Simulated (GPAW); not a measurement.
# MnO2 (Pyrolusite): optical spectrum from first principles

Aim: the dielectric function of MnO2 (Pyrolusite), and the optical constants that follow from it.

Calculated with GPAW 26.7.0; DFT, PBE, plane-wave PAW (GPAW data sets), scalar-relativistic, RPA, optical limit.

## 1. Starting point

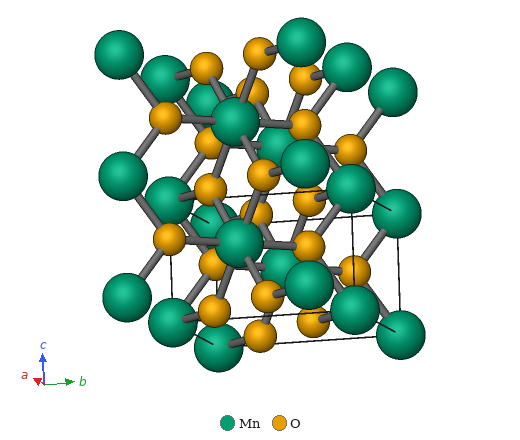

Start, viewed from a free direction; manganese teal, oxygen orange. 2×1×2 cells are drawn. Some periodic images of atoms are drawn too.

As a file:

```cif
data_structure
_symmetry_space_group_name_H-M 'P4_2/mnm'
_symmetry_Int_Tables_number 136
_cell_length_a 4.3983
_cell_length_b 4.3983
_cell_length_c 2.8730
_cell_angle_alpha 90.000
_cell_angle_beta 90.000
_cell_angle_gamma 90.000
_cell_volume 55.58
loop_
_atom_site_label
_atom_site_type_symbol
_atom_site_symmetry_multiplicity
_atom_site_Wyckoff_symbol
_atom_site_fract_x
_atom_site_fract_y
_atom_site_fract_z
_atom_site_occupancy
Mn1 Mn 2 a 0.50000 0.50000 0.50000 1
O1 O 4 f 0.80515 0.19485 0.50000 1
```

## 2. Ground state

The self-consistent density comes first; it also tells whether there is a gap, which decides the occupations and the need for a Drude term.

This step: DFT, PBE, plane-wave PAW (GPAW data sets), scalar-relativistic, ground state (GPAW 26.7.0).

gs.py

```python
from ase import Atoms
from ase.dft.bandgap import bandgap
from gpaw import GPAW, PW, FermiDirac

atoms = Atoms(['Mn', 'Mn', 'O', 'O', 'O', 'O'],
              cell=[[4.39830000, 0.00000000, 0.00000000],
                    [0.00000000, 4.39830000, 0.00000000],
                    [0.00000000, 0.00000000, 2.87300000]],
              scaled_positions=[[0.50000000, 0.50000000, 0.50000000],
                                [0.00000000, 0.00000000, 0.00000000],
                                [0.80515000, 0.19485000, 0.50000000],
                                [0.69485000, 0.69485000, 0.00000000],
                                [0.19485000, 0.80515000, 0.50000000],
                                [0.30515000, 0.30515000, 0.00000000]],
              pbc=[True, True, True])
atoms.set_initial_magnetic_moments([4.0, 4.0, 0.0, 0.0, 0.0, 0.0])
atoms.calc = GPAW(mode=PW(450), xc='PBE', kpts={'size': (5, 5, 8), 'gamma': True},
                  occupations=FermiDirac(0.05), maxiter=150, txt='gs.txt')
print('energy (eV)', atoms.get_potential_energy())
print('Fermi level (eV)', atoms.calc.get_fermi_level())
print('valence electrons', atoms.calc.get_number_of_electrons())
print('gap (eV)', bandgap(atoms.calc, output=None)[0])
print('direct gap (eV)', bandgap(atoms.calc, direct=True, output=None)[0])
print('moments', atoms.get_magnetic_moments().round(3).tolist())
atoms.calc.write('gs.gpw')
```

Launch:

```
$ OMP_NUM_THREADS=1 python gs.py
```

Numbers of over 12 decimals in the logs are rounded to 6 here.

Output:

```text
__  _  _
 | _ |_)|_||  |
 |__||  | ||/\| - 26.7.0

Versions:
  Python: 3.12.14
  ASE:    3.29.0
  Numpy:  2.5.5
  Scipy:  1.18.1
  Libxc:  7.0.0

Input parameters:
  mode=PW(ecut=450.000000),
  kpts=MonkhorstPack(size=(5, 5, 8), gamma=True),
  maxiter=150,
  occupations=Occupations(name='fermi-dirac', width=0.05, fixmagmom=False),
  xc=XC(name='PBE')

Diagonalizing LCAO Hamiltonian
Converting LCAO to pw mode
    .----------.
   /|          |
  / |          |
 *  | O Mn     |
 |  .-----O----.
 | /       O  /
 |/  O       /
 Mn---------*

Atoms  # Å, Bohr magnetons
|   | symbol |        x |        y |        z |    initial magnetic moments |
| 0 |     Mn | 2.199150 | 2.199150 | 1.436500 | ( 0.0000,  0.0000,  4.0000) |
| 1 |     Mn | 0.000000 | 0.000000 | 0.000000 | ( 0.0000,  0.0000,  4.0000) |
| 2 |      O | 3.541291 | 0.857009 | 1.436500 | ( 0.0000,  0.0000,  0.0000) |
| 3 |      O | 3.056159 | 3.056159 | 0.000000 | ( 0.0000,  0.0000,  0.0000) |
| 4 |      O | 0.857009 | 3.541291 | 1.436500 | ( 0.0000,  0.0000,  0.0000) |
| 5 |      O | 1.342141 | 1.342141 | 0.000000 | ( 0.0000,  0.0000,  0.0000) |

Unit cell  # Å
| periodic |        x |        y |        z |  lengths |    angles |
|      yes | 4.398300 | 0.000000 | 0.000000 | 4.398300 | 90.000000 |
|      yes | 0.000000 | 4.398300 | 0.000000 | 4.398300 | 90.000000 |
|      yes | 0.000000 | 0.000000 | 2.873000 | 2.873000 | 90.000000 |

Number of symmetries: 8
Symmetry operations  # r_c * U_cc + t_c -> r_c
|   | kind |            matrix            |
| 0 |  E   |  1, 0, 0,  0, 1, 0,  0, 0, 1 |
| 1 |  σ   |  1, 0, 0,  0, 1, 0,  0, 0,-1 |
| 2 |  σ   |  0, 1, 0,  1, 0, 0,  0, 0, 1 |
| 3 |  C2  |  0, 1, 0,  1, 0, 0,  0, 0,-1 |
| 4 |  σ   |  0,-1, 0, -1, 0, 0,  0, 0, 1 |
| 5 |  C2  |  0,-1, 0, -1, 0, 0,  0, 0,-1 |
| 6 |  C2  | -1, 0, 0,  0,-1, 0,  0, 0, 1 |
| 7 |  i   | -1, 0, 0,  0,-1, 0,  0, 0,-1 |

BZ-sampling:
  Number of BZ points: 200
  Number of IBZ points: 45

  Monkhorst-Pack size: [5, 5, 8]
  Monkhorst-Pack shift: [0.0, 0.0, 0.0625]

K-points  # in reciprocal-cell coordinates
|     |                                coordinates |     weight |
|   0 | (  0.00000000,   0.00000000,   0.00000000) | 0.00500000 |
|   1 | (  0.00000000,   0.00000000,   0.12500000) | 0.01000000 |
|   2 | (  0.00000000,   0.00000000,   0.25000000) | 0.01000000 |
|   3 | (  0.00000000,   0.00000000,   0.37500000) | 0.01000000 |
|   4 | (  0.00000000,   0.00000000,   0.50000000) | 0.00500000 |
|   5 | (  0.20000000,  -0.20000000,   0.00000000) | 0.01000000 |
|   6 | (  0.20000000,  -0.20000000,   0.12500000) | 0.02000000 |
|   7 | (  0.20000000,  -0.20000000,   0.25000000) | 0.02000000 |
|   8 | (  0.20000000,  -0.20000000,   0.37500000) | 0.02000000 |
|   9 | (  0.20000000,  -0.20000000,   0.50000000) | 0.01000000 |
| ... |                                            |            |
|  44 | (  0.40000000,   0.40000000,   0.50000000) | 0.01000000 |

Plane wave coefficients: 1234
Cutoff: 450.000000 eV

Spin-components: 2 (collinear spins)
Bands:           42
Projectors:      32
Spin-degeneracy: 1
Datatype:        complex128

Parallelization:
  kpt:    1
  domain: 1
  band:   1

Density:
  Valence electrons: 54.0
  Components: 2
  Grid points: [24 24 15]
  Charge: 0.0  # |e|

Potential:
  Grid points: [24 24 15]

species:
  Mn:
    name:    Manganese
    id:
    Z:       25.0
    valence: 15
    core:    10
    charge:  0.0  # [|e|]
    compensation charges:
      type: gauss
      rc: 0.38  # [Å]
      lmax: 2
    cutoffs:
      filter: 2.14  # [Å]
      core: 0.86  # [Å]
    projectors
    | kind |    occ | energy [eV] | rcut [Å] |
    |   3s |  2.000 |     -85.859 |    1.275 |
    |   4s |  2.000 |      -5.106 |    1.275 |
    |   3p |  6.000 |     -54.597 |    1.281 |
    |   4p |  0.000 |      -1.371 |    1.281 |
    |   3d |  5.000 |      -6.771 |    1.138 |
    |    d |        |      20.441 |    1.138 |

    Using partial waves for Mn as LCAO basis

  O:
    name:    Oxygen
    id:
    Z:       8.0
    valence: 6
    core:    2
    charge:  0.0  # [|e|]
    compensation charges:
      type: gauss
      rc: 0.21  # [Å]
      lmax: 2
    cutoffs:
      filter: 1.17  # [Å]
      core: 0.83  # [Å]
    projectors
    | kind |    occ | energy [eV] | rcut [Å] |
    |   2s |  2.000 |     -23.961 |    0.688 |
    |   2p |  4.000 |      -9.029 |    0.598 |
    |    s |        |       3.251 |    0.688 |
    |    p |        |      18.182 |    0.598 |
    |    d |        |       0.000 |    0.619 |

    Using partial waves for O as LCAO basis

Reference energy: -71191.585350  # eV

eigensolver:
  PPCG
  Converge bands: occupied
  niter=2

density mixing:
  MSR1-Mixer
  Pratt-step length: 0.05
  Maximum mixing coefficient: 0.75
  Old densities: 10
  SVD Regularization: 0.005
  Good broyden scale: 1.0
  Trust region scale: 1.0
  Backstep threshold: 4.0
  History deletion threshold: 6.0
  Fourier metric: weight=20.0, sigma=0.015

occupation numbers:
  Fermi-Dirac:
    width: 0.0500  # eV

poisson solver:
  ecut: 3600.000000  # eV

xc functional:
  name: PBE with 2 nearest neighbor stencil

convergence criteria:
- Maximum [total energy] change in last 3 cyles: 0.0005 eV / valence electron
- Maximum integral of absolute [dens]ity change: 0.0001 electrons / valence electron
- Maximum integral of absolute [eigenst]ate change: 4e-08 eV^2 / valence electron
maximum number of iterations: 150

SCF iterations
|iter     |      energy | eigst |  dens |  magmom |
|iter:   1||  -50.815639 | +0.15 |       |  +8.0040|
|iter:   2||  -48.577243 | -1.77 | -0.80 |  +7.9038|
|iter:   3||  -46.114046 | -0.99 | -0.86 |  +7.1736|
|iter:   4||  -45.991245 | -2.00 | -1.19 |  +6.8730|
|iter:   5||  -46.133608 | -2.13 | -1.32 |  +6.2593|
|iter:   6||  -46.192666 | -2.74 | -1.68 |  +5.9592|
|iter:   7||  -46.178896 | -3.31 | -2.02 |  +5.9514|
|iter:   8||  -46.179599c| -3.89 | -2.21 |  +5.9841|
|iter:   9||  -46.180399c| -4.16 | -2.57 |  +5.9855|
|iter:  10||  -46.180230c| -4.66 | -2.82 |  +5.9881|
|iter:  11||  -46.180253c| -6.19 | -3.44 |  +5.9912|
|iter:  12||  -46.180245c| -6.89 | -3.90 |  +5.9911|
|iter:  13||  -46.180244c| -7.47c| -4.64c|  +5.9908|

Converged in 13 steps
SCF loop duration: 119.497 s (9.192 s/step)
Energy contributions relative to reference atoms: (reference = -71191.585350)

Energy contributions:
  Kinetic:          24.063966
  Coulomb:         -24.044064
  Zero:              0.069889
  External:          0.000000
  Xc:              -46.268319
  Entropy:          -0.003430
  Spinorbit:         0.000000
  ----------------------------
  Free energy:     -46.181959
  Extrapolated:    -46.180244

dipole moment: (-10.226220, -10.226220, -22.882493)  # |e|*Ang

Total magnetic moment: (0.000000, 0.000000, 5.990781)

Local magnetic moments
|        x |        y |        z |
| 0.000000 | 0.000000 | 2.684416 |  # Mn   0
| 0.000000 | 0.000000 | 2.684502 |  # Mn   1
| 0.000000 | 0.000000 | 0.072535 |  # O    2
| 0.000000 | 0.000000 | 0.072570 |  # O    3
| 0.000000 | 0.000000 | 0.072535 |  # O    4
| 0.000000 | 0.000000 | 0.072570 |  # O    5

Fermi level: 6.495
Eigenvalues  # (at kpt = [0.000, 0.000, 0.000])
| band index |      eig [eV] | occ [0-1] |      eig [eV] | occ [0-1] |
|          0 |       -75.527 |     1.000 |       -72.451 |     1.000 |
|        ... |               |           |               |           |
|         20 |         3.576 |     1.000 |         4.683 |     1.000 |
|         21 |         3.706 |     1.000 |         5.387 |     1.000 |
|         22 |         3.838 |     1.000 |         5.387 |     1.000 |
|         23 |         3.838 |     1.000 |         6.006 |     1.000 |
|         24 |         4.019 |     1.000 |         6.562 |     0.210 |
|         25 |         4.647 |     1.000 |         6.881 |     0.000 |
|         26 |         5.108 |     1.000 |         7.001 |     0.000 |
|         27 |         5.108 |     1.000 |         7.001 |     0.000 |
|         28 |         5.679 |     1.000 |         7.194 |     0.000 |
|         29 |         6.306 |     0.978 |         8.257 |     0.000 |
|         30 |         6.335 |     0.961 |         9.221 |     0.000 |
|         31 |         9.274 |     0.000 |        10.558 |     0.000 |
|         32 |         9.275 |     0.000 |        10.558 |     0.000 |
|         33 |         9.994 |     0.000 |        11.583 |     0.000 |
|         34 |        13.892 |     0.000 |        14.363 |     0.000 |
|        ... |               |           |               |           |
|         41 |        25.016 |     0.000 |        25.897 |     0.000 |

No gap
No difference between direct/indirect transitions

--- standard output ---
energy (eV) -46.180244
Fermi level (eV) 6.495422
valence electrons 54.0
gap (eV) 0.0
direct gap (eV) 0.0
moments [2.684, 2.685, 0.073, 0.073, 0.073, 0.073]
```

Wall time 2.1 min (1 thread of Arm Neoverse V1, shared host); peak memory 0.23 GiB.

This step gave:

| Item | Value |
| --- | --- |
| energy | -46.18 eV |
| Fermi energy | 6.495 eV |
| electrons | 54 |
| site moments | 2.684, 2.685, 0.073, 0.073, 0.073, 0.073 μB |

There are states at the Fermi level within the smearing, so the occupations stay smeared and the carriers get a Drude term.

## 3. Bands for the response

At the fixed density, many empty bands are solved on the mesh of the response, since the spectrum sums over them.

This step: DFT, PBE, plane-wave PAW (GPAW data sets), scalar-relativistic, bands at fixed density (GPAW 26.7.0).

nscf.py

```python
from ase.dft.bandgap import bandgap
from gpaw import GPAW, FermiDirac

calc = GPAW('gs.gpw').fixed_density(kpts={'size': (8, 8, 12), 'gamma': True}, nbands=54, convergence={'bands': 48},
                                    occupations=FermiDirac(0.05), txt='nscf.txt')
print('gap (eV)', bandgap(calc, output=None)[0])
print('direct gap (eV)', bandgap(calc, direct=True, output=None)[0])
print('top band over the Fermi level (eV)', min(calc.get_eigenvalues(kpt=k)[47] for k in range(len(calc.get_ibz_k_points()))) - calc.get_fermi_level())
calc.write('full.gpw', mode='all')
```

Launch:

```
$ OMP_NUM_THREADS=1 python nscf.py
```

Output:

```text
Diagonalizing LCAO Hamiltonian
Converting LCAO to pw mode
convergence criteria:
- Maximum integral of absolute [eigenst]ate change: 4e-08 eV^2 / valence electron
maximum number of iterations: 150

SCF iterations
|iter     |      energy | eigst |  dens |  magmom |
|iter:   1||             | +2.26 |       |  +5.9908|
|iter:   2||             | +1.08 |       |  +5.9908|
|iter:   3||             | -0.18 |       |  +5.9908|
|iter:   4||             | -1.55 |       |  +5.9908|
|iter:   5||             | -2.67 |       |  +5.9908|
|iter:   6||             | -3.94 |       |  +5.9908|
|iter:   7||             | -5.02 |       |  +5.9908|
|iter:   8||             | -6.12 |       |  +5.9908|
|iter:   9||             | -7.06 |       |  +5.9908|
|iter:  10||             | -7.86c|       |  +5.9908|
SCF steps: 10
  __  _  _
 | _ |_)|_||  |
 |__||  | ||/\| - 26.7.0

Versions:
  Python: 3.12.14
  ASE:    3.29.0
  Numpy:  2.5.5
  Scipy:  1.18.1
  Libxc:  7.0.0

Input parameters:
  mode=PW(ecut=450.000000),
  convergence={'bands': 48},
  gpts=array([24, 24, 15]),
  kpts=MonkhorstPack(size=(8, 8, 12), gamma=True),
  maxiter=150,
  nbands=54,
  occupations=Occupations(name='fermi-dirac', width=0.05, fixmagmom=False),
  parallel={},
  xc=XC(name='PBE')

--- standard output ---
gap (eV) 0.0
direct gap (eV) 0.0
top band over the Fermi level (eV) 21.229243
```

Run time: 5.9 min. Hardware: 1 thread; peak memory 0.54 GiB.

(Continued in part 2 of 2.)

[Machine, clock and banner lines and Python warnings are left out of the logs.]

[Logs are printed without paths, hosts, clocks, repeated set-up lines and the standing remarks that a program may print on its own settings, such as how far it seeks lower states.]

[Hosts, paths, dates, database ids (printed as entryN), source tags and the programs' standing remarks are cut or masked in the printed files.]
